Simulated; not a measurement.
# GeI₂: electron bands

Three layers of GeI₂, a = 4.130 Å in the plane. The plot shows bands calculated with the PBEsol functional and spin–orbit coupling (a plane-wave cutoff of 420 eV and 6 × 6 × 1 k-points). Zero is the top of the valence band.

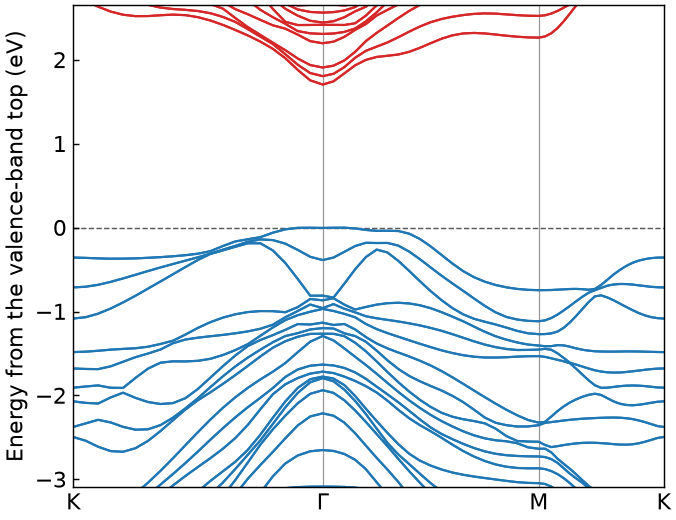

On the lines shown, the highest filled state is between Γ and M (about 10 % of the way from Γ), the lowest empty one at Γ. The gap is 1.71 eV, only 3 meV less than the smallest vertical one. PBEsol as a rule gives too small a gap, so the measured one is probably larger.

| point | highest filled (eV) | lowest empty (eV) | difference (eV) |
| --- | --- | --- | --- |
| K | −0.36 | 2.76 | 3.12 |
| Γ | 0.00 | 1.71 | 1.71 |
| M | −0.74 | 2.26 | 3.01 |

Some of these levels lie outside the frame of the plot.

Measured cost: 18 min on 4 threads of Arm Neoverse V1, shared host (SCF and bands, PBEsol, spin-orbit, GeI2, 9 atoms, k-mesh 6×6×1, cutoff 420 eV).
